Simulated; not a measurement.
# Bands by layer and vacuum level of the (110) face of bcc W (8-atom slab)

How far below the vacuum do the levels of the (110) face of bcc W (8-atom slab) lie, and where along the normal do they sit? Spin–orbit coupling is left out of the bands unless a step names it.

What experiments report for this system:
- Work function, clean W(110), literature thermionic value: 5.25 eV (thermionic emission (literature); single crystal used for calibration; Literature thermionic value used here to calibrate the spectrometer). Quoted in “Viable thermionic emission from graphene-covered metals”, 2012, arxiv:1204.5260.
- Band energy, binding energy below Fermi level of the linear surface-band crossing at kx = 0.80 A^-1, ky = 0 (a figure caption prints 0.84 eV instead): 0.96 eV (spin-resolved time-of-flight momentum microscopy (ARPES); clean W(110) single-crystal surface; Paper is inconsistent: a figure caption reportedly prints 0.84 eV for this crossing; described as an anomalous surface resonance.). “Spin texture of time-reversal symmetry invariant surface states on W(110)”, 2016, pmc:4942615.
- Relaxation, clean W(110), change of first interlayer spacing d12: -3.1 % (earlier experiment quoted in table; clean W(110) surface; quoted from earlier experiment; caption says percentage is of the bulk lattice constant, not explicitly of the interlayer spacing). Quoted in “Strain relaxation in small adsorbate islands: O on W(110)”, 2008, arxiv:0804.3953.

Main program and level: unnamed code; DFT, PBEsol, plane-wave PAW, default files, scalar-relativistic.

In doubt: too few empty bands were carried, so the values of those runs are not to be relied on.

**1. The starting structure**

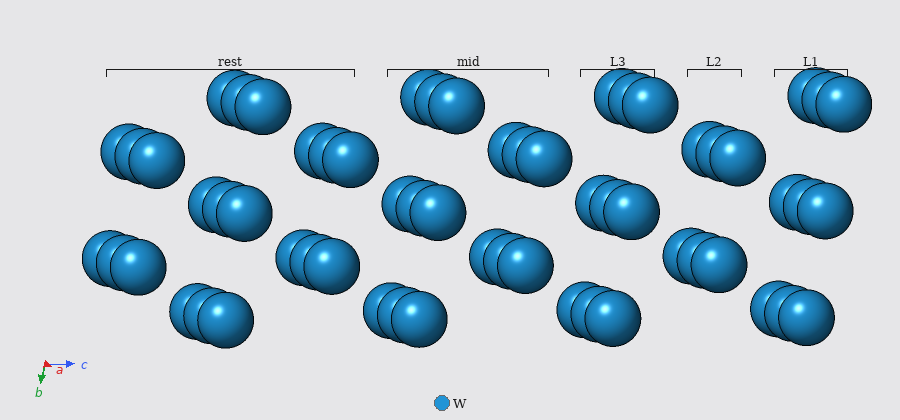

The cell as given, from the side, with the c axis across the page (tungsten blue). 2×2×1 cells are drawn. Some periodic images of atoms are drawn too.

The cell holds 8 atoms: 8 W. Cell: a = 2.741 Å, b = 4.476 Å, c = 31.664 Å, α = 90.0°, β = 90.0°, γ = 144.7°. It derives from W. How the cell was made: stoichiometric; both faces alike. Regions: L1, 1 atom (1 W); L2, 1 atom (1 W); L3, 1 atom (1 W); mid, 2 atoms (2 W); rest, 3 atoms (3 W). Vacuum lies along c.

**2. Relaxing the atoms**

The cut or typed positions aren't at rest, and spectra shift with geometry, so the relaxation comes first. 2 atoms are held to stand for the bulk.

The input, input.yaml:

```yaml
crystal:
  lattice:
    - [2.7407019351, 0.0, 0.0]
    - [-3.6542692468, 2.5839585647, 0.0]
    - [0.0, 0.0, 31.6644163155]
  atoms:
    - { symbol: W, position: [0.0, 0.0, 0.747350467] }
    - { symbol: W, position: [0.0, 0.5, 0.676678905] }
    - { symbol: W, position: [0.0, 0.0, 0.606007343] }
    - { symbol: W, position: [0.0, 0.5, 0.535335781] }
    - { symbol: W, position: [0.0, 0.0, 0.464664219] }
    - { symbol: W, position: [0.0, 0.5, 0.393992657] }
    - { symbol: W, position: [0.0, 0.0, 0.323321095] }
    - { symbol: W, position: [0.0, 0.5, 0.252649533] }
kpoints:
  mp_grid: { grid: [18, 18, 1] }
scf:
  occupations: { method: fermi_dirac, width: 0.05 }
  n_extra_bands: 8
hamiltonian:
  xc: pbesol
  pseudopotentials: { kind: paw }
output:
  forces: true
  write_potential: true
  volumetric_format: []
relax:
  f_tol: 0.03
  max_steps: 45
  constraints: [{ sites: [3, 4] }]
```

Command:

```
$ dft run input.yaml --threads 4 --pin off --max-ram 12288MiB --backend cpu --events-out ev --progress --plain --runs-dir out
```

Numbers of over 12 decimals in the logs are rounded to 6 here.

Log:

```text
scf.n_extra_bands = 8 over 56 filled bands (N_el = 112.0): the run solves 64 bands
Engine: dft, aarch64-unknown-linux-gnu
Pseudopotentials: kind: paw
Pseudopotential: W, paw, valence charge 14, recommended cutoff 420 eV (normal), W.paw
Functional definition: PBEsol
  exchange = pbesol_x
  correlation = pbesol_c
Crystal: 8 atoms, lattice volume = 224.243 Å³
Basis set: ecut = 420 eV, 4435 PW (Γ), exchange–correlation on 40×60×432 points (8 copies of the dense FFT grid, shifted against one another)
Bands: 64, of which v1, the nominal top of the filled ones, is band 56 counted from 1 (55 counted from 0)
Symmetry: 8 space group operations
Space group: Cmme (ITA 67), of the structure as read, at distance tolerance 6.1e-5 Å
k-points: 91 of 324
Non-local potential: W, projectors of the file, l = 0: 3, l = 1: 2, l = 2: 2, l = 3: 1
PAW form: soft (Blöchl's): semilocal exchange-correlation on the pseudo side does not see the compensation charge
PAW frozen core: W, regenerated for the run's functional, and the local potential with it (the file was generated under x = pbe(κ = 0.804, μ = 0.219515), c = pbe(β = 0.066725))
PAW one-centre angular grid: W, 590 points (default); XC on 64 Gauss nodes
Initial density: superposition of atomic densities (neutral atoms: chi_scale 0, normalization atom), corrected by the library's trained network
Initial wavefunctions: pseudopotential atomic-orbital guess
Functional: x = pbesol(κ = 0.804, μ = 0.123457), c = pbesol(β = 0.046)
SCF iter   1: F=—  HF=-82049.334449 eV  |F-HF|=—  |Δ(HF+E_count)|=         —  Δρ=6.82e-3  dr2=9.91e-1  ethr=1.77e-3  ⟨swp⟩=8.5  Hψ=26835  notcnv=0  defer=1
preconditioner: auto → LDOS  [metal: Δε(μ)=0.004 eV  Ē_g=4.575 eV  σ=0.050 eV  W_gap=0.02  n_scr=24 (ndim 8)  ℏωp=17.2 eV  f_vac=0.385  D(μ)=5.71/eV (n_scr^D=20)  β→1.0]
SCF iter   2: F=—  HF=-82049.289130 eV  |F-HF|=—  |Δ(HF+E_count)|=   4.53e-2  Δρ=2.45e-3  dr2=5.67e-2  ethr=8.85e-4  ⟨swp⟩=3.0  Hψ=8390  notcnv=0  defer=48
SCF iter   3: F=—  HF=-82049.284084 eV  |F-HF|=—  |Δ(HF+E_count)|=   5.05e-3  Δρ=3.68e-4  dr2=1.01e-3  ethr=5.06e-5  ⟨swp⟩=2.5  Hψ=8705  notcnv=0  defer=48
SCF iter   4: F=—  HF=-82049.284359 eV  |F-HF|=—  |Δ(HF+E_count)|=   2.76e-4  Δρ=9.51e-5  dr2=7.38e-5  ethr=8.99e-7  ⟨swp⟩=3.0  Hψ=9578  notcnv=0  defer=48
iter 5 did not close the SCF: its close was put off for the readings that it lacked (scf_convergence_deferred on its scf_iter line)
SCF iter   5: F=-82049.284362 eV  HF=-82049.284364 eV  |F-HF|=1.43e-6  |Δ(HF+E_count)|=   4.20e-6  Δρ=3.30e-5  dr2=4.25e-6  ethr=6.59e-8  ⟨swp⟩=2.5  Hψ=8327  notcnv=0  defer=48
SCF iter   6: F=-82049.284364 eV  HF=-82049.284365 eV  |F-HF|=4.99e-7  |Δ(HF+E_count)|=   1.03e-6  Δρ=1.16e-5  dr2=8.70e-7  ethr=3.79e-9  ⟨swp⟩=12.2  Hψ=59164  notcnv=0
WARN: the highest band holds 1.607e-3 of 2 at k-index 54, k = (0.1667, -0.3333, 0.0000), over the threshold 1e-3 (by scf.eigensolver.empty_state_threshold) — raise scf.n_extra_bands (try 72 bands in all)
SCF 1 converged in 6 iterations: F = -82049.284364 eV  dr2 = 8.70e-7
  greatest PAW one-centre occupation: 1.000 electrons in one spin orbital (limit 2), on the W atom at site 7 (counted from 0), in its partial waves of l = 0
relax step   1: F+E_penalty+E_count = -82049.28436421 eV  Δ(F+E_penalty+E_count) = +0.000e0 eV  max|allowed force component| = 8.007e-1 eV/Å  Δτ_max = 0.0000 Å  (6 SCF iters, dr2 threshold 2.25e-5 eV, accepted)
Initial density: handed on by an earlier stage of this run
Initial wavefunctions: those handed on with the density
iter 1 solved again at ethr=1.62e-3 eV; its pass at ethr=3.10e-3 eV (dr2=1.81e0 eV) is discarded
SCF iter   1: F=—  HF=-82049.404526 eV  |F-HF|=—  |Δ(HF+E_count)|=         —  Δρ=1.48e-2  dr2=1.85e0  ethr=1.62e-3  ⟨swp⟩=1.7  Hψ=23079  notcnv=0  defer=10
preconditioner: auto → LDOS  [metal: Δε(μ)=0.007 eV  Ē_g=4.747 eV  σ=0.050 eV  W_gap=0.04  n_scr=24 (ndim 8)  ℏωp=17.2 eV  f_vac=0.400  D(μ)=4.87/eV (n_scr^D=18)  β→1.0]
SCF iter   2: F=—  HF=-82049.358131 eV  |F-HF|=—  |Δ(HF+E_count)|=   4.64e-2  Δρ=1.01e-2  dr2=9.70e-1  ethr=1.62e-3  ⟨swp⟩=4.1  Hψ=12348  notcnv=0  defer=29
SCF iter   3: F=—  HF=-82049.188733 eV  |F-HF|=—  |Δ(HF+E_count)|=   1.69e-1  Δρ=2.08e-3  dr2=2.67e-2  ethr=8.66e-4  ⟨swp⟩=3.3  Hψ=10539  notcnv=0  defer=59
SCF iter   4: F=—  HF=-82049.183057 eV  |F-HF|=—  |Δ(HF+E_count)|=   5.68e-3  Δρ=6.21e-4  dr2=1.52e-3  ethr=2.38e-5  ⟨swp⟩=3.0  Hψ=11692  notcnv=0  defer=61
SCF iter   5: F=—  HF=-82049.183209 eV  |F-HF|=—  |Δ(HF+E_count)|=   1.53e-4  Δρ=1.96e-4  dr2=1.16e-4  ethr=1.36e-6  ⟨swp⟩=2.5  Hψ=9269  notcnv=0  defer=61
SCF iter   6: F=-82049.183268 eV  HF=-82049.183267 eV  |F-HF|=7.24e-7  |Δ(HF+E_count)|=   5.81e-5  Δρ=6.94e-5  dr2=1.76e-5  ethr=3.58e-8  ⟨swp⟩=13.9  Hψ=64882  notcnv=0
SCF 2 converged in 6 iterations: F = -82049.183268 eV  dr2 = 1.76e-5
  greatest PAW one-centre occupation: 1.000 electrons in one spin orbital (limit 2), on the W atom at site 5 (counted from 0), in its partial waves of l = 0
relax step   2: F+E_penalty+E_count = -82049.18326809 eV  Δ(F+E_penalty+E_count) = +1.011e-1 eV  max|allowed force component| = 1.601e0 eV/Å  Δτ_max = 0.1947 Å  (6 SCF iters, dr2 threshold 4.01e-5 eV, rejected (line search))
iter 1 solved again at ethr=5.19e-4 eV; its pass at ethr=3.10e-3 eV (dr2=5.81e-1 eV) is discarded
SCF iter   1: F=—  HF=-82049.427687 eV  |F-HF|=—  |Δ(HF+E_count)|=         —  Δρ=8.14e-3  dr2=5.85e-1  ethr=5.19e-4  ⟨swp⟩=1.9  Hψ=20057  notcnv=0  defer=53
preconditioner: auto → LDOS  [metal: Δε(μ)=0.018 eV  Ē_g=4.628 eV  σ=0.050 eV  W_gap=0.09  n_scr=24 (ndim 8)  ℏωp=17.2 eV  f_vac=0.394  D(μ)=5.52/eV (n_scr^D=20)  β→1.0]
SCF iter   2: F=—  HF=-82049.397086 eV  |F-HF|=—  |Δ(HF+E_count)|=   3.06e-2  Δρ=4.90e-3  dr2=1.91e-1  ethr=5.19e-4  ⟨swp⟩=4.1  Hψ=11058  notcnv=0  defer=54
SCF iter   3: F=—  HF=-82049.363691 eV  |F-HF|=—  |Δ(HF+E_count)|=   3.34e-2  Δρ=1.21e-3  dr2=1.21e-2  ethr=1.70e-4  ⟨swp⟩=3.0  Hψ=11189  notcnv=0  defer=58
SCF iter   4: F=—  HF=-82049.361413 eV  |F-HF|=—  |Δ(HF+E_count)|=   2.28e-3  Δρ=3.10e-4  dr2=6.81e-4  ethr=1.08e-5  ⟨swp⟩=2.7  Hψ=9603  notcnv=0  defer=58
SCF iter   5: F=—  HF=-82049.361441 eV  |F-HF|=—  |Δ(HF+E_count)|=   2.88e-5  Δρ=9.94e-5  dr2=4.44e-5  ethr=6.08e-7  ⟨swp⟩=2.5  Hψ=9673  notcnv=0  defer=58
SCF iter   6: F=—  HF=-82049.361765 eV  |F-HF|=—  |Δ(HF+E_count)|=   3.24e-4  Δρ=3.40e-5  dr2=4.40e-6  ethr=3.96e-8  ⟨swp⟩=2.8  Hψ=10689  notcnv=0  defer=59
SCF iter   7: F=—  HF=-82049.361766 eV  |F-HF|=—  |Δ(HF+E_count)|=   1.14e-6  Δρ=1.20e-5  dr2=4.13e-7  ethr=3.93e-9  ⟨swp⟩=2.5  Hψ=9389  notcnv=0  defer=59
SCF iter   8: F=-82049.361767 eV  HF=-82049.361767 eV  |F-HF|=2.62e-8  |Δ(HF+E_count)|=   4.33e-7  Δρ=3.64e-6  dr2=8.93e-8  ethr=8.93e-11  ⟨swp⟩=13.6  Hψ=50892  notcnv=0
WARN: the highest band holds 2.074e-3 of 2 at k-index 65, k = (0.2222, -0.4444, 0.0000), over the threshold 1e-3 (by scf.eigensolver.empty_state_threshold) — raise scf.n_extra_bands (try 72 bands in all)
SCF 3 converged in 8 iterations: F = -82049.361767 eV  dr2 = 8.93e-8
relax step   3: F+E_penalty+E_count = -82049.36176686 eV  Δ(F+E_penalty+E_count) = -7.740e-2 eV  max|allowed force component| = 2.351e-1 eV/Å  Δτ_max = 0.0947 Å  (8 SCF iters, accepted)
SCF iter   1: F=—  HF=-82049.380450 eV  |F-HF|=—  |Δ(HF+E_count)|=         —  Δρ=5.38e-3  dr2=6.01e-1  ethr=2.71e-3  ⟨swp⟩=3.5  Hψ=11014  notcnv=0  defer=49
preconditioner: auto → LDOS  [metal: Δε(μ)=0.003 eV  Ē_g=4.668 eV  σ=0.050 eV  W_gap=0.02  n_scr=24 (ndim 8)  ℏωp=17.2 eV  f_vac=0.394  D(μ)=5.23/eV (n_scr^D=20)  β→1.0]
SCF iter   2: F=—  HF=-82049.366722 eV  |F-HF|=—  |Δ(HF+E_count)|=   1.37e-2  Δρ=1.16e-3  dr2=9.98e-3  ethr=5.37e-4  ⟨swp⟩=2.1  Hψ=7433  notcnv=0  defer=54
SCF iter   3: F=—  HF=-82049.364154 eV  |F-HF|=—  |Δ(HF+E_count)|=   2.57e-3  Δρ=4.44e-4  dr2=1.58e-3  ethr=8.91e-6  ⟨swp⟩=3.7  Hψ=12153  notcnv=0  defer=54
SCF iter   4: F=—  HF=-82049.364326 eV  |F-HF|=—  |Δ(HF+E_count)|=   1.72e-4  Δρ=9.11e-5  dr2=3.73e-5  ethr=1.41e-6  ⟨swp⟩=2.3  Hψ=8917  notcnv=0  defer=54
SCF iter   5: F=—  HF=-82049.364324 eV  |F-HF|=—  |Δ(HF+E_count)|=   1.30e-6  Δρ=3.33e-5  dr2=8.62e-6  ethr=3.08e-9  ⟨swp⟩=16.2  Hψ=66992  notcnv=0
SCF iter   6: F=-82049.364324 eV  HF=-82049.364325 eV  |F-HF|=6.34e-7  |Δ(HF+E_count)|=   2.86e-7  Δρ=1.41e-5  dr2=1.49e-6  ethr=3.08e-9  ⟨swp⟩=14.7  Hψ=55085  notcnv=0
WARN: the highest band holds 1.576e-3 of 2 at k-index 65, k = (0.2222, -0.4444, 0.0000), over the threshold 1e-3 (by scf.eigensolver.empty_state_threshold) — raise scf.n_extra_bands (try 72 bands in all)
SCF 4 converged in 6 iterations: F = -82049.364324 eV  dr2 = 1.49e-6
  Residual-converged pass: ⟨swp⟩=1.0  Hψ=6191  notcnv=0  max |occ|·‖R‖ = 7.1e-9 eV (tolerance 1.0e-8 eV)  dr2=1.49e-6  dr2_onsite=7.63e-9  max |Δocc| = 4.6e-10
relax step   4: F+E_penalty+E_count = -82049.36432411 eV  Δ(F+E_penalty+E_count) = -2.557e-3 eV  max|allowed force component| = 1.018e-1 eV/Å  Δτ_max = 0.0535 Å  (6 SCF iters, dr2 threshold 3.45e-6 eV, accepted)
SCF iter   1: F=—  HF=-82049.369307 eV  |F-HF|=—  |Δ(HF+E_count)|=         —  Δρ=2.38e-3  dr2=1.09e-1  ethr=1.06e-3  ⟨swp⟩=2.1  Hψ=8812  notcnv=0  defer=58
preconditioner: auto → LDOS  [metal: Δε(μ)=0.006 eV  Ē_g=4.645 eV  σ=0.050 eV  W_gap=0.03  n_scr=24 (ndim 8)  ℏωp=17.2 eV  f_vac=0.394  D(μ)=5.54/eV (n_scr^D=20)  β→1.0]
SCF iter   2: F=—  HF=-82049.367221 eV  |F-HF|=—  |Δ(HF+E_count)|=   2.09e-3  Δρ=5.53e-4  dr2=2.38e-3  ethr=9.76e-5  ⟨swp⟩=1.9  Hψ=7344  notcnv=0  defer=59
SCF iter   3: F=—  HF=-82049.366747 eV  |F-HF|=—  |Δ(HF+E_count)|=   4.74e-4  Δρ=2.57e-4  dr2=5.32e-4  ethr=2.13e-6  ⟨swp⟩=3.7  Hψ=12870  notcnv=0  defer=59
SCF iter   4: F=—  HF=-82049.366678 eV  |F-HF|=—  |Δ(HF+E_count)|=   6.92e-5  Δρ=1.05e-4  dr2=8.16e-5  ethr=4.75e-7  ⟨swp⟩=2.0  Hψ=7951  notcnv=0  defer=59
SCF iter   5: F=—  HF=-82049.367018 eV  |F-HF|=—  |Δ(HF+E_count)|=   3.40e-4  Δρ=2.39e-5  dr2=3.24e-6  ethr=7.28e-8  ⟨swp⟩=2.3  Hψ=8725  notcnv=0  defer=59
SCF iter   6: F=—  HF=-82049.367018 eV  |F-HF|=—  |Δ(HF+E_count)|=   4.27e-8  Δρ=8.06e-6  dr2=5.27e-7  ethr=2.89e-9  ⟨swp⟩=3.2  Hψ=11383  notcnv=0  defer=59
SCF iter   7: F=-82049.367018 eV  HF=-82049.367018 eV  |F-HF|=2.80e-8  |Δ(HF+E_count)|=   3.71e-8  Δρ=3.18e-6  dr2=5.72e-8  ethr=8.93e-11  ⟨swp⟩=13.4  Hψ=50468  notcnv=0
WARN: the highest band holds 1.881e-3 of 2 at k-index 65, k = (0.2222, -0.4444, 0.0000), over the threshold 1e-3 (by scf.eigensolver.empty_state_threshold) — raise scf.n_extra_bands (try 72 bands in all)
SCF 5 converged in 7 iterations: F = -82049.367018 eV  dr2 = 5.72e-8
relax step   5: F+E_penalty+E_count = -82049.36701779 eV  Δ(F+E_penalty+E_count) = -2.694e-3 eV  max|allowed force component| = 3.251e-3 eV/Å  Δτ_max = 0.0230 Å  (7 SCF iters, accepted)
NSCF: frozen V_eff on 91 k-points
the band table was solved once a step of the walk had ended and its energy, with any forces and stress, was formed, with the checks that follow a solve (29426 applications of the Hamiltonian). They found nothing against the state; the energy, forces and stress were not computed again (output.eigenvalues in the input reference)
WARN: The output density's exchange-correlation potential varies sharply where the density is thin. Do not read a vacuum level from v_tot or v_xc, or from such a field of the output density. On a cell that repeats whose density bears no net charge and no dipole along the vacuum's axis use v_es (v_loc + v_h of the components); under efield.dipole_correction with no amplitude use v_es + v_field, which holds any externa [...]
SCF converged after 7 iterations
Free energy (F): -82049.367018 eV
Harris-Foulkes:  -82049.367018 eV  (|F-HF|=2.80e-8)
Internal energy: -82049.322943 eV  (E = F + TS)
E sigma→0 (E₀):  -82049.344980 eV
Entropy (-TS):   -0.044075 eV (-5.509 meV/atom)
Fermi energy:    10.624733 eV
--- Per-component energies (eV) ---
  E_band       = -1984.498330
  E_kinetic    = 3597.493837
  E_local      = -170779.079705  (includes V_loc(G=0)·N_el)
  E_nonlocal   = 27.399968
  E_hartree    = 84045.691429
  E_xc         = -2118.200068
  E_vxc        = -1904.456603  (∫ρ·V_xc dr)
  E_paw        = -67488.761322  (= ΣΔE_a)
  E_vpaw       = -1017.178346  (= ΣTr[D̂ρ^β])
  E_aug_tail   = -0.000488  (compensation charges beyond the density's cutoff)
  E_ewald      = 70664.359067
  E_core_change = 1.774337  (= ΣΔE_core)
  E_smearing   = -0.044075  (= −TS)
  E_closure    = -0.000000  (closes the sum)
  Σ components = -82049.367018   (vs F -82049.367018, Δ=0.00e0)
--- Forces (eV/Å), atoms counted from 1 ---
  atom   1  W     -0.00000000     0.00000000     0.00325077
  atom   2  W      0.00000000    -0.00000000     0.00296215
  atom   3  W     -0.00000000     0.00000000     0.00012231
  atom   4  W      0.00000000    -0.00000000    -0.09782859
  atom   5  W     -0.00000000     0.00000000     0.09782859
  atom   6  W      0.00000000    -0.00000000    -0.00012231
  atom   7  W     -0.00000000     0.00000000    -0.00296215
  atom   8  W      0.00000000    -0.00000000    -0.00325077
  max |Σ_I F_I| component: 2.60e-18 eV/Å
--- Band table (eV; the first three rows and the last of 91) ---
  k-point 0: bands = [... 52 lower, 9.4390, 9.4440, 9.4451, 9.8237, 10.0710, 10.5841, 10.9933, 11.4117, ... 4 higher]
  k-point 1: bands = [... 52 lower, 9.3395, 9.5153, 9.6303, 9.8915, 9.9989, 10.6954, 10.8328, 11.1526, ... 4 higher]
  k-point 2: bands = [... 52 lower, 9.1937, 9.4861, 9.8233, 9.8973, 10.3054, 10.3466, 10.6236, 11.1049, ... 4 higher]
  k-point 90: bands = [... 52 lower, 10.8889, 11.0613, 11.4956, 11.9150, 12.0339, 12.2697, 12.4592, 12.5216, ... 4 higher]
--- Relaxed structure (5 steps of the walk, 4 accepted, 0 SCFs on fresh bases) ---
  F+E_penalty+E_count = -82049.36701779 eV   max|allowed force component| = 3.251e-3 eV/Å
  atoms:
    - { symbol: W, position: [0, 0, 0.743661] }
    - { symbol: W, position: [0.0, 0.5, 0.676009] }
    - { symbol: W, position: [0, 0, 0.605490] }
    - { symbol: W, position: [0.0, 0.5, 0.535335781] }
    - { symbol: W, position: [0.0, 0.0, 0.464664219] }
    - { symbol: W, position: [0.0, 0.5, 0.394510] }
    - { symbol: W, position: [0, 0, 0.323991] }
    - { symbol: W, position: [0.0, 0.5, 0.256339] }
```

It took 98 s on 4 threads of Arm Neoverse V1, shared host; peak memory 1.2 GiB.

[end of part 1 of 3]

[Logs are printed without paths, hosts, clocks, repeated set-up lines and the standing remarks that a program may print on its own settings, such as how far it seeks lower states.]

[Hosts, paths, dates, database ids (printed as entryN), source tags and the programs' standing remarks are cut or masked in the printed files.]

[Maps of the electrostatic potential energy from the program leave out the sawtooth potential of an applied field or a dipole correction, so their vacuum need not be flat; work functions include it.]
